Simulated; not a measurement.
## CsGeCl3 (R3m): H_i (bond centre, by Cl), q = 0

How does the lattice of CsGeCl3 (R3m) respond to H_i (bond centre, by Cl) at charge 0, and which states lie at the filling edge? The model is a cell of 40 host atoms with 1 H put in.

Program: an electronic-structure code. Level of theory: plane-wave PAW DFT, PBEsol; relaxation and single points of a defect supercell. Results are calculated unless marked as measured.

**1. Set-up**

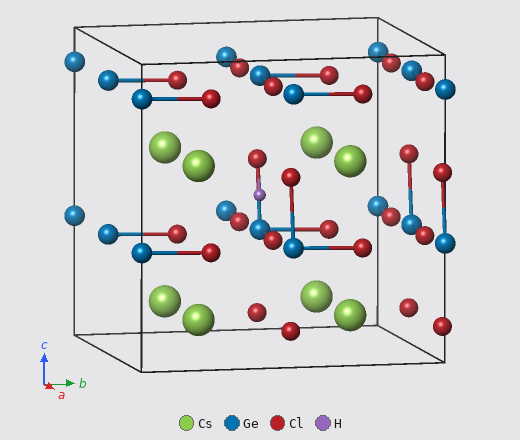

The starting structure, seen slightly off an axis (caesium green, germanium blue, chlorine red, hydrogen purple). Bonds to atoms that aren't drawn are left out. Some periodic images of atoms are drawn too.

The cell holds 41 atoms: 8 Cs, 8 Ge, 24 Cl and 1 H. Its edges and angles: a = 10.572 Å, b = 10.572 Å, c = 10.572 Å, α = 89.7°, β = 89.7°, γ = 89.7°. It derives from CsGeCl3 (space group R3m). Nearest the centre at fractional (0.253, 0.753, 0.366): H41 at 0.00 Å, Ge12 at 1.19 Å, Cl13 at 1.24 Å, Cl15 at 2.74 Å, Cl14 at 2.74 Å, Cl35 at 3.13 Å, Cl4 at 3.13 Å, Cs11 at 3.93 Å.

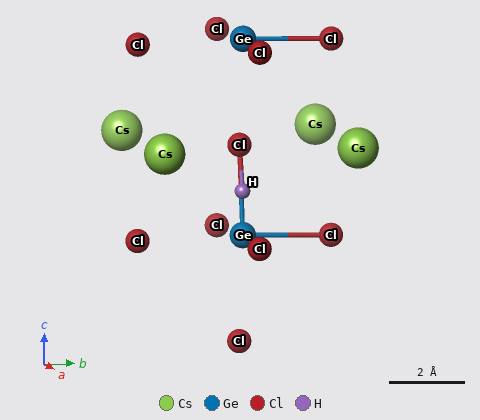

The atoms within 5 Å of the centre. Bonds to atoms that aren't drawn are left out.

As a file:

```xyz
41
Lattice="7.4566 4.3051 6.1350 -7.4566 4.3051 6.1350 0.0000 -8.6102 6.1350" Properties=species:S:1:pos:R:3 pbc="T T T"
Cs    0.0000    0.0000    9.1600
Ge    0.0000    0.0000    4.6722
Cl    0.0000   -2.0391    5.9905
Cl   -1.7659    1.0195    5.9905
Cl    1.7659    1.0195    5.9905
Cs    0.0000   -4.3051   12.2275
Ge    0.0000   -4.3051    7.7397
Cl    0.0000   -6.3442    9.0580
Cl   -1.7659   -3.2856    9.0580
Cl    1.7659   -3.2856    9.0580
Cs   -3.7283    2.1525   12.2275
Ge   -3.7283    2.1525    7.7397
Cl   -3.7283    0.1135    9.0580
Cl   -5.4942    3.1721    9.0580
Cl   -1.9624    3.1721    9.0580
Cs   -3.7283   -2.1525   15.2950
Ge   -3.7283   -2.1525   10.8071
Cl   -3.7283   -4.1916   12.1254
Cl   -5.4942   -1.1330   12.1254
Cl   -1.9624   -1.1330   12.1254
Cs    3.7283    2.1525   12.2275
Ge    3.7283    2.1525    7.7397
Cl    3.7283    0.1135    9.0580
Cl    1.9624    3.1721    9.0580
Cl    5.4942    3.1721    9.0580
Cs    3.7283   -2.1525   15.2950
Ge    3.7283   -2.1525   10.8071
Cl    3.7283   -4.1916   12.1254
Cl    1.9624   -1.1330   12.1254
Cl    5.4942   -1.1330   12.1254
Cs    0.0000    4.3051   15.2950
Ge    0.0000    4.3051   10.8071
Cl    0.0000    2.2660   12.1254
Cl   -1.7659    5.3246   12.1254
Cl    1.7659    5.3246   12.1254
Cs    0.0000    0.0000   18.3625
Ge    0.0000    0.0000   13.8746
Cl    0.0000   -2.0391   15.1929
Cl   -1.7659    1.0195   15.1929
Cl    1.7659    1.0195   15.1929
H    -3.7283    1.1797    8.4182
```

Known beforehand: the electronic dielectric constant, (5.05, 5.05, 4.92), and the static one, (20.45, 20.45, 16.14), computed on the host (DFPT, PBEsol).

The cell's shortest repeat is 10.6 Å.

Spin is on, and the cell's moment is fixed at 1 μB.

**2. Relaxing the atoms, PBEsol**

Each atom starts 0.03 Å or so off its site in a random direction: a symmetric start keeps its symmetry, and would miss off-centre moves and Jahn–Teller distortions. Forces are taken at one point at (¼, ¼, ¼). The electron count is odd, so at least one spin is unpaired; this run locks the moment at 1 μB.

File q0_M1.relax/input.yaml:

```yaml
crystal:
  lattice:
    - [3.72831767, 2.15254521, 3.06748204]
    - [-3.72831767, 2.15254521, 3.06748204]
    - [0.0, -4.30509042, 3.06748204]
  atoms:
    - { symbol: Cs, position: [0.99539204, 0.99539204, 0.99539204] }
    - { symbol: Ge, position: [0.50771041, 0.50771041, 0.50771041] }
    - { symbol: Cl, position: [0.4930849, 0.4930849, 0.96672776] }
    - { symbol: Cl, position: [0.4930849, 0.96672776, 0.4930849] }
    - { symbol: Cl, position: [0.96672776, 0.4930849, 0.4930849] }
  supercell: [2, 2, 2]
  defects:
    - { interstitial: { symbol: H, position: [0.253061, 0.753061, 0.366043] } }
basis:
  ecutwfc: 420
  xc_grid: 2
hamiltonian:
  xc: pbesol
kpoints:
  mp_grid: { grid: [1, 1, 1], shift: [0.25, 0.25, 0.25] }
magnetization:
  spin_polarized: true
  initial_magnetization: 1
  spin_locking: { lock_magnetization: hard }
scf:
  occupations: { method: fixed }
  max_iter: 60
output:
  forces: true
  charged_corrections:
    epsilon: [5.05, 5.05, 4.92]
    static_epsilon: [20.45, 20.45, 16.14]
relax:
  f_tol: 0.02
  max_steps: 80
  random_displacement: { amplitude: 0.03, seed: 7044 }
checkpoint:
  write: "../q0_M1.relax.run"
  compress: false
  write_wavefunctions: true
  write_every: 100000
```

Started as:

```
$ dft run input.yaml --threads 4 --pin off --max-ram 6594MiB --backend cpu --events-out ev --progress --plain --runs-dir out
```

Numbers of over 12 decimals in the logs are rounded to 6 here.

Log:

```text
[... repeated set-up lines and file paths are left out, and long positions are rounded to six places ...]
Engine: dft, aarch64-unknown-linux-gnu
Pseudopotentials: kind: paw
Pseudopotential: Cs, paw, valence charge 9, recommended cutoff 420 eV (normal), Cs.paw
Pseudopotential: Ge, paw, valence charge 14, recommended cutoff 420 eV (normal), Ge.paw
Pseudopotential: Cl, paw, valence charge 7, recommended cutoff 420 eV (normal), Cl.paw
Pseudopotential: H, paw, valence charge 1, recommended cutoff 420 eV (normal), H.paw
Functional definition: PBEsol
  exchange = pbesol_x
  correlation = pbesol_c
Crystal: 41 atoms, lattice volume = 1181.649 Å³
Basis set: ecut = 420 eV, 23073 PW (Γ), exchange–correlation on 144×144×144 points (8 copies of the dense FFT grid, shifted against one another)
Bands: 218, of which v1, the nominal top of the filled ones, is band 177 counted from 1 (176 counted from 0)
Symmetry: 1 space group operations
k-points: 1
Non-local potential: Cs, projectors of the file, l = 0: 3, l = 1: 2, l = 2: 2, l = 3: 2
Non-local potential: Ge, projectors of the file, l = 0: 2, l = 1: 2, l = 2: 3, l = 3: 1
Non-local potential: Cl, projectors of the file, l = 0: 2, l = 1: 2, l = 2: 2
Non-local potential: H, projectors of the file, l = 0: 2, l = 1: 1
PAW form: soft (Blöchl's): semilocal exchange-correlation on the pseudo side does not see the compensation charge
PAW frozen core: Cs, regenerated for the run's functional, and the local potential with it (the file was generated under x = pbe(κ = 0.804, μ = 0.219515), c = pbe(β = 0.066725))
PAW frozen core: Ge, regenerated for the run's functional, and the local potential with it (the file was generated under x = pbe(κ = 0.804, μ = 0.219515), c = pbe(β = 0.066725))
PAW frozen core: Cl, regenerated for the run's functional, and the local potential with it (the file was generated under x = pbe(κ = 0.804, μ = 0.219515), c = pbe(β = 0.066725))
PAW one-centre angular grid: Cs, 194 points (default); XC on 64 Gauss nodes
PAW one-centre angular grid: Ge, 590 points (default); XC on 64 Gauss nodes
PAW one-centre angular grid: Cl, 110 points (default); XC on 64 Gauss nodes
PAW one-centre angular grid: H, 110 points (default); XC on 64 Gauss nodes
Initial density: superposition of atomic densities (chi_scale 0.1, normalization cell, long waves kept (reshape's long-wave potential 0.01 eV rms))
Starting moments: Σ|m| = 1 μB on 41 of 41 sites
Initial wavefunctions: pseudopotential atomic-orbital guess
Functional: x = pbesol(κ = 0.804, μ = 0.123457), c = pbesol(β = 0.046)
SCF iter   1: F=—  HF=-104249.607272 eV  |F-HF|=—  |Δ(HF+E_count)|=         —  Δρ=1.93e-2 (↑1.90e-2 ↓1.93e-2)  dr2=2.88e1  dr2_m=7.40e-2  M=1.000 μB ∫|m|=1.023 μB  β_m=0.30  ethr=3.10e-3  ⟨swp⟩=5.0  Hψ=1406  notcnv=0  defer=76
preconditioner: auto → Resta (q_TF=auto, 2.231 Å⁻¹)  ε∞=3.6  [insulator: Δε(μ)=0.819 eV  Ē_g=10.767 eV  n_scr=250 (ndim 8)  ℏωp=17.2 eV  f_vac=0.005  ε∞_Penn≈3.6]
spin=Collinear: Resta preconditioning applied to the charge; magnetization (m = ρ↑ − ρ↓) channel mixes plain (no charge-response kernel on spin).
SCF iter   2: F=—  HF=-104242.777174 eV  |F-HF|=—  |Δ(HF+E_count)|=    6.83e0  Δρ=1.16e-2 (↑1.15e-2 ↓1.16e-2)  dr2=1.20e1  dr2_m=3.98e-2  M=1.000 μB ∫|m|=1.056 μB  β_m=0.53  ethr=3.10e-3  ⟨swp⟩=2.5  Hψ=659  notcnv=0  defer=74
SCF iter   3: F=—  HF=-104237.712153 eV  |F-HF|=—  |Δ(HF+E_count)|=    5.07e0  Δρ=2.88e-3 (↑2.84e-3 ↓2.88e-3)  dr2=1.07e0  dr2_m=3.18e-3  M=1.000 μB ∫|m|=1.046 μB  β_m=0.68  ethr=3.10e-3  ⟨swp⟩=2.0  Hψ=656  notcnv=0  defer=70
SCF iter   4: F=—  HF=-104237.260598 eV  |F-HF|=—  |Δ(HF+E_count)|=   4.52e-1  Δρ=1.14e-3 (↑1.12e-3 ↓1.14e-3)  dr2=9.54e-2  dr2_m=4.68e-5  M=1.000 μB ∫|m|=1.057 μB  β_m=0.71  ethr=3.04e-4  ⟨swp⟩=2.0  Hψ=829  notcnv=0  defer=79
SCF iter   5: F=—  HF=-104237.242571 eV  |F-HF|=—  |Δ(HF+E_count)|=   1.80e-2  Δρ=3.89e-4 (↑3.84e-4 ↓3.89e-4)  dr2=8.16e-3  dr2_m=1.65e-5  M=1.000 μB ∫|m|=1.061 μB  β_m=0.76  ethr=2.70e-5  ⟨swp⟩=3.0  Hψ=731  notcnv=0  defer=79
SCF iter   6: F=—  HF=-104237.246323 eV  |F-HF|=—  |Δ(HF+E_count)|=   3.75e-3  Δρ=1.09e-4 (↑1.08e-4 ↓1.09e-4)  dr2=4.69e-4  dr2_m=1.75e-6  M=1.000 μB ∫|m|=1.060 μB  β_m=0.77  ethr=2.31e-6  ⟨swp⟩=2.0  Hψ=793  notcnv=0  defer=79
SCF iter   7: F=—  HF=-104237.246722 eV  |F-HF|=—  |Δ(HF+E_count)|=   3.99e-4  Δρ=3.70e-5 (↑3.70e-5 ↓3.69e-5)  dr2=5.77e-5  dr2_m=1.78e-7  M=1.000 μB ∫|m|=1.060 μB  β_m=0.73  ethr=1.33e-7  ⟨swp⟩=2.0  Hψ=723  notcnv=0  defer=79
SCF iter   8: F=-104237.246757 eV  HF=-104237.246754 eV  |F-HF|=2.54e-6  |Δ(HF+E_count)|=   3.24e-5  Δρ=1.31e-5 (↑1.25e-5 ↓1.31e-5)  dr2=5.56e-6  dr2_m=2.22e-8  M=1.000 μB ∫|m|=1.060 μB  ethr=2.83e-9  ⟨swp⟩=4.0  Hψ=1503  notcnv=0
SCF 1 converged in 8 iterations: F = -104237.246757 eV  dr2 = 5.56e-6
  greatest PAW one-centre occupation: 0.999 electrons in one spin orbital (limit 2), on the Ge atom at site 11 (counted from 0), in its partial waves of l = 2
relax step   1: F+E_penalty+E_count = -104237.24675670 eV  Δ(F+E_penalty+E_count) = +0.000e0 eV  max|allowed force component| = 1.421e1 eV/Å  Δτ_max = 0.0000 Å  (8 SCF iters, dr2 threshold 1.00e-5 eV, accepted)
[... the SCF cycles and remarks between the steps are left out from here to the last step ...]
relax step   2: F+E_penalty+E_count = -104240.55555376 eV  Δ(F+E_penalty+E_count) = -3.309e0 eV  max|allowed force component| = 5.293e0 eV/Å  Δτ_max = 0.1954 Å  (6 SCF iters, dr2 threshold 1.00e-4 eV, accepted)
relax step   3: F+E_penalty+E_count = -104241.71250331 eV  Δ(F+E_penalty+E_count) = -1.157e0 eV  max|allowed force component| = 1.038e0 eV/Å  Δτ_max = 0.1997 Å  (6 SCF iters, dr2 threshold 1.00e-4 eV, accepted)
relax step   4: F+E_penalty+E_count = -104241.49366234 eV  Δ(F+E_penalty+E_count) = +2.188e-1 eV  max|allowed force component| = 9.014e-1 eV/Å  Δτ_max = 0.2000 Å  (6 SCF iters, dr2 threshold 6.73e-5 eV, rejected (line search))
relax step   5: F+E_penalty+E_count = -104241.82312948 eV  Δ(F+E_penalty+E_count) = -1.106e-1 eV  max|allowed force component| = 3.094e-1 eV/Å  Δτ_max = 0.0967 Å  (9 SCF iters, accepted)
relax step   6: F+E_penalty+E_count = -104241.84491742 eV  Δ(F+E_penalty+E_count) = -2.179e-2 eV  max|allowed force component| = 2.335e-1 eV/Å  Δτ_max = 0.1000 Å  (6 SCF iters, dr2 threshold 5.98e-6 eV, accepted)
relax step   7: F+E_penalty+E_count = -104241.86109390 eV  Δ(F+E_penalty+E_count) = -1.618e-2 eV  max|allowed force component| = 1.977e-1 eV/Å  Δτ_max = 0.1476 Å  (6 SCF iters, dr2 threshold 4.84e-6 eV, accepted)
[...]
relax step  12: F+E_penalty+E_count = -104241.88699865 eV  Δ(F+E_penalty+E_count) = -2.851e-3 eV  max|allowed force component| = 6.516e-2 eV/Å  Δτ_max = 0.0856 Å  (8 SCF iters, accepted)
relax step  13: F+E_penalty+E_count = -104241.88920694 eV  Δ(F+E_penalty+E_count) = -2.208e-3 eV  max|allowed force component| = 1.193e-1 eV/Å  Δτ_max = 0.0685 Å  (7 SCF iters, dr2 threshold 4.45e-7 eV, accepted)
relax step  14: F+E_penalty+E_count = -104241.89121116 eV  Δ(F+E_penalty+E_count) = -2.004e-3 eV  max|allowed force component| = 8.461e-2 eV/Å  Δτ_max = 0.0390 Å  (5 SCF iters, dr2 threshold 1.42e-5 eV, accepted)
relax step  15: F+E_penalty+E_count = -104241.89357230 eV  Δ(F+E_penalty+E_count) = -2.361e-3 eV  max|allowed force component| = 3.420e-2 eV/Å  Δτ_max = 0.0899 Å  (6 SCF iters, dr2 threshold 3.60e-6 eV, accepted)
relax step  16: F+E_penalty+E_count = -104241.89424102 eV  Δ(F+E_penalty+E_count) = -6.687e-4 eV  max|allowed force component| = 9.710e-2 eV/Å  Δτ_max = 0.0449 Å  (8 SCF iters, accepted)
relax step  17: F+E_penalty+E_count = -104241.89281429 eV  Δ(F+E_penalty+E_count) = +1.427e-3 eV  max|allowed force component| = 1.006e-1 eV/Å  Δτ_max = 0.1798 Å  (7 SCF iters, dr2 threshold 1.54e-6 eV, rejected (line search))
relax step  18: F+E_penalty+E_count = -104241.89648621 eV  Δ(F+E_penalty+E_count) = -2.245e-3 eV  max|allowed force component| = 6.001e-2 eV/Å  Δτ_max = 0.0496 Å  (9 SCF iters, accepted)
relax step  19: F+E_penalty+E_count = -104241.89950044 eV  Δ(F+E_penalty+E_count) = -3.014e-3 eV  max|allowed force component| = 4.848e-2 eV/Å  Δτ_max = 0.1000 Å  (7 SCF iters, dr2 threshold 1.38e-6 eV, accepted)
relax step  20: F+E_penalty+E_count = -104241.89979199 eV  Δ(F+E_penalty+E_count) = -2.916e-4 eV  max|allowed force component| = 3.979e-2 eV/Å  Δτ_max = 0.1420 Å  (7 SCF iters, dr2 threshold 8.97e-7 eV, accepted)
relax step  21: F+E_penalty+E_count = -104241.90079137 eV  Δ(F+E_penalty+E_count) = -9.994e-4 eV  max|allowed force component| = 4.916e-2 eV/Å  Δτ_max = 0.0890 Å  (7 SCF iters, dr2 threshold 1.03e-6 eV, accepted)
relax step  22: F+E_penalty+E_count = -104241.90108467 eV  Δ(F+E_penalty+E_count) = -2.933e-4 eV  max|allowed force component| = 2.239e-2 eV/Å  Δτ_max = 0.0181 Å  (5 SCF iters, dr2 threshold 1.63e-6 eV, accepted)
SCF iter   1: F=—  HF=-104241.901213 eV  |F-HF|=—  |Δ(HF+E_count)|=         —  Δρ=1.94e-4 (↑1.87e-4 ↓1.94e-4)  dr2=1.68e-3  dr2_m=6.37e-5  M=1.000 μB ∫|m|=1.070 μB  β_m=0.30  ethr=5.64e-6  ⟨swp⟩=5.0  Hψ=874  notcnv=0  defer=79
SCF iter   2: F=—  HF=-104241.900941 eV  |F-HF|=—  |Δ(HF+E_count)|=   2.71e-4  Δρ=1.29e-4 (↑1.26e-4 ↓1.29e-4)  dr2=6.84e-4  dr2_m=3.42e-5  M=1.000 μB ∫|m|=1.070 μB  β_m=0.56  ethr=4.77e-7  ⟨swp⟩=2.0  Hψ=548  notcnv=0  defer=79
SCF iter   3: F=—  HF=-104241.900802 eV  |F-HF|=—  |Δ(HF+E_count)|=   1.39e-4  Δρ=2.20e-5 (↑2.20e-5 ↓1.99e-5)  dr2=1.32e-5  dr2_m=1.60e-6  M=1.000 μB ∫|m|=1.070 μB  β_m=0.73  ethr=1.94e-7  ⟨swp⟩=2.0  Hψ=676  notcnv=0  defer=68
SCF iter   4: F=—  HF=-104241.901419 eV  |F-HF|=—  |Δ(HF+E_count)|=   6.17e-4  Δρ=4.15e-6 (↑4.03e-6 ↓4.15e-6)  dr2=8.66e-7  dr2_m=3.57e-8  M=1.000 μB ∫|m|=1.070 μB  β_m=0.79  ethr=3.74e-9  ⟨swp⟩=2.0  Hψ=675  notcnv=0  defer=68
SCF iter   5: F=—  HF=-104241.901420 eV  |F-HF|=—  |Δ(HF+E_count)|=   3.22e-7  Δρ=1.45e-6 (↑1.42e-6 ↓1.45e-6)  dr2=1.06e-7  dr2_m=2.02e-9  M=1.000 μB ∫|m|=1.070 μB  β_m=0.80  ethr=2.83e-11  ⟨swp⟩=4.0  Hψ=1423  notcnv=0
SCF iter   6: F=-104241.901420 eV  HF=-104241.901420 eV  |F-HF|=3.35e-10  |Δ(HF+E_count)|=   4.80e-8  Δρ=5.78e-7 (↑5.78e-7 ↓5.43e-7)  dr2=1.48e-8  dr2_m=2.97e-10  M=1.000 μB ∫|m|=1.070 μB  ethr=2.83e-11  ⟨swp⟩=3.5  Hψ=1151  notcnv=0
SCF 23 converged in 6 iterations: F = -104241.901420 eV  dr2 = 1.48e-8
relax step  23: F+E_penalty+E_count = -104241.90141971 eV  Δ(F+E_penalty+E_count) = -3.350e-4 eV  max|allowed force component| = 1.675e-2 eV/Å  Δτ_max = 0.0141 Å  (6 SCF iters, accepted)
NSCF: frozen V_eff on 1 k-points
the band table was solved once a step of the walk had ended and its energy, with any forces and stress, was formed, with the checks that follow a solve (2119 applications of the Hamiltonian). They found nothing against the state; [...]
SCF converged after 6 iterations
Stability checked in part: among states of this total moment the steps that led to this state did not find it unstable. No probe was made; neither looks for a lower state of another moment (fixed_total_moment; see scf.lower_state_search)
Magnetization: 1.0000 μB (177.0000 up, 176.0000 down)
Absolute magnetization: 1.0581 μB (∫|ρ↑−ρ↓|, with the PAW one-centre terms)
Spin contamination: 0.0019 ħ² per cell (⟨S²⟩ above its minimum at these occupations)
Per-site moments (μB) at R_I (Å): [(4.089130866794106e-5, 1.490580), (0.00668744, 0.989236), (0.00148917, 1.005985), [... 38 left out ...]
Free energy (F): -104241.901420 eV
Harris-Foulkes:  -104241.901420 eV  (|F-HF|=3.35e-10)
Internal energy: -104241.901420 eV  (E = F + TS)
E sigma→0 (E₀):  -104241.901420 eV
Fermi energy:    5.125822 (↑ 5.125822, ↓ 3.915012) eV
--- Per-component energies (eV) ---
  E_band       = -2397.041600
  E_kinetic    = 5885.489745
  E_local      = -32071.764102  (includes V_loc(G=0)·N_el)
  E_nonlocal   = 4266.022877
  E_hartree    = 13247.231919
  E_xc         = -4533.184061
  E_vxc        = -4448.731457  (∫ρ·V_xc dr)
  E_paw        = -71053.565293  (= ΣΔE_a)
  E_vpaw       = -2522.520068  (= ΣTr[D̂ρ^β])
  E_aug_tail   = 0.003552  (compensation charges beyond the density's cutoff)
  E_ewald      = -19992.515196
  E_core_change = 10.379141  (= ΣΔE_core)
  E_smearing   = -0.000000  (= −TS)
  E_closure    = -0.000000  (closes the sum)
  Σ components = -104241.901420   (vs F -104241.901420, Δ=0.00e0)
--- Forces (eV/Å), atoms counted from 1 ---
  atom   1  Cs     0.00109749     0.00122223     0.00101614
  atom   2  Ge    -0.00030207    -0.00150359     0.00034982
  [... 1 atom left out ...]
  atom   4  Cl     0.00292533    -0.00215458    -0.00255139
  [... 6 atoms left out ...]
  atom  11  Cs     0.00022899    -0.00022433    -0.00077050
  atom  12  Ge    -0.00023428     0.01675048    -0.00083081
  atom  13  Cl     0.00030715    -0.00223244     0.00466808
  atom  14  Cl     0.00089812     0.00591744    -0.00066298
  atom  15  Cl    -0.00090404     0.00571541    -0.00070897
  [... 15 atoms left out ...]
  atom  31  Cs    -0.00144728     0.00126664     0.00103525
  [... 3 atoms left out ...]
  atom  35  Cl    -0.00265446    -0.00215948    -0.00211458
  [... 5 atoms left out ...]
  atom  41  H     -0.00005626    -0.01298025     0.00285886
  max |Σ_I F_I| component: 2.86e-5 eV/Å
--- Band table (eV) ---
  k-point 0 ↑: bands = ["-20.1872", "-20.1869", "-20.1861", "-20.1857", [... 210 left out ...] "10.1657", "10.1814", "10.2234", "10.2308"]
  k-point 0 ↓: bands = ["-20.1871", "-20.1864", "-20.1850", "-20.1842", [... 210 left out ...] "10.1739", "10.1935", "10.2318", "10.2471"]
--- Relaxed structure (23 steps of the walk, 21 accepted, 0 SCFs on fresh bases) ---
  F+E_penalty+E_count = -104241.90141971 eV   max|allowed force component| = 1.675e-2 eV/Å
  atoms:
    - { symbol: Cs, position: [0.496327, 0.504220, 0.499388] }
    - { symbol: Ge, position: [0.253635, 0.249777, 0.251390] }
    [... 1 atom left out ...]
    - { symbol: Cl, position: [0.244277, 0.476435, 0.246391] }
    [... 6 atoms left out ...]
    - { symbol: Cs, position: [0.512736, 1.012325, 0.502639] }
    - { symbol: Ge, position: [0.248513, 0.748085, 0.227485] }
    - { symbol: Cl, position: [0.289622, 0.788557, 0.531348] }
    - { symbol: Cl, position: [0.237853, 0.970434, 0.237692] }
    - { symbol: Cl, position: [0.470861, 0.737381, 0.237570] }
    [... 15 atoms left out ...]
    - { symbol: Cs, position: [1.004823, 0.995760, 0.499391] }
    [... 3 atoms left out ...]
    - { symbol: Cl, position: [0.976825, 0.743835, 0.246489] }
    [... 5 atoms left out ...]
    - { symbol: H, position: [0.212435, 0.712111, 0.370163] }
```

Run time: 8.2 min. Hardware: 4 threads of Arm Neoverse V1, shared host; peak memory 2.8 GiB; 32 min of CPU time.

(Continued in part 2 of 2.)

[Logs are printed without paths, hosts, clocks, repeated set-up lines and the standing remarks that a program may print on its own settings, such as how far it seeks lower states.]

[Hosts, paths, dates, database ids (printed as entryN), source tags and the programs' standing remarks are cut or masked in the printed files.]

[A defect's name tells the site on which it was built; relaxed atoms can leave that site.]

[For some hosts the program warned that the k-mesh of the response run may be too coarse for force constants and the static dielectric constant; such warnings are not shown here.]
